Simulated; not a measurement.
## Run report: GeH2, single-point calculation

System: GeH2, multiplicity 3.
Method: UHF/def2-SVPD.

Some settings of this run were made unusual or wrong on purpose. The geometry comes from this level: r2SCAN-D4/def2-TZVP. Figures and captions count atoms from 1; the log counts them from 0 in places.

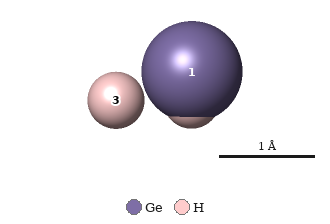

Fig. 1: The structure (ball-and-stick view, seen at an oblique angle; atoms are numbered from 1 in the order of the input). Sticks mark near contacts. Bond lengths as drawn: Ge–H 0.30 Å.

Input
```yaml
crystal:
  periodic: [false, false, false]
  atoms:
    - {symbol: Ge, position_ang: [1.124474, 0.281470, 0.382115]}
    - {symbol: H, position_ang: [1.124474, -0.018530, 0.382115]}
    - {symbol: H, position_ang: [-1.129467, 0.027217, 0.366555]}
basis:
  gaussian: {orbitals: def2-SVPD}
magnetization: {spin_polarized: true, initial_magnetization: 2}
hamiltonian: {xc: {name: HF}}
scf: {omitted_lower_state_checks: [starts]}
output: {forces: true}
```

Machine: 4 threads of Intel Xeon, 15 GiB of memory available, shared host.

Command:
```bash
dft run in.yaml --threads 4 --pin off --events-out ev --progress --plain --max-ram 3916MiB
```

The program's output
```
Functional definition: HF
  name "HF"
  cite "Fock, Z. Phys. 61, 126 (1930) doi:10.1007/BF01340294"
  parent pbe
  exchange = exact_x
  correlation = 0
these checks for a lower state are left out or cut short: starts
524 factors; integrals over basis functions are off by at most 6.8e-4 eV
mean field evaluation 1: about -56206.4891 eV, gradient 2.2e1 eV
mean field evaluation 2: about -56206.5052 eV, gradient 2.1e1 eV
mean field evaluation 4: about -56207.5644 eV, gradient 1.7e0 eV
mean field evaluation 8: about -56207.5471 eV, gradient 6.0e-1 eV
mean field evaluation 16: about -56208.1258 eV, gradient 2.7e-5 eV
mean field -56208.12576256 eV, -2065.6105225382 hartree, gradient 2.7e-5 eV, S^2 2.578977; 0 other end points of the search recorded, 0 dependent functions left out
the calculation of the forces begins
reference -56208.12576256 eV, -2065.6105225382 hartree; 18, 16 occupied and 36, 38 virtual orbitals, 524 factors
Total energy: -56208.12576256 eV, -2065.6105225382 hartree
Atom 0 at     1.124474     0.281470     0.382115 Å, force    -2.366487  2283.888505    -0.016337 eV/Å
Atom 1 at     1.124474    -0.018530     0.382115 Å, force     1.223625 -2284.180288     0.008447 eV/Å
Atom 2 at    -1.129467     0.027217     0.366555 Å, force     1.142862     0.291783     0.007890 eV/Å
Dipole moment:     0.128349     0.034745     0.000886 e Å
Checks for a lower state left out: starts
```

What the run reported

- outcome: converged
- total energy: −56208.1258 eV
- ⟨S²⟩: 2.579
- SCF solution under orbital rotations: stable
- largest force (length of the vector): 2284.181 eV/Å
- dipole moment: 0.64 D
- peak memory: 0.19 GiB

What went wrong

This input holds a deliberate fault: two atoms are placed far too close. The run converged all the same; its numbers are those of the faulty input and shouldn't be used. ⟨S²⟩ is 2.58 against 2.00 for a pure state: the solution is spin-contaminated.

Time and hardware: the run behind this (3 atoms in its input) took 0.2 s of wall time on 4 threads of Intel Xeon 6975P-C. The machine was shared, so the time is rough. The program was a development build.
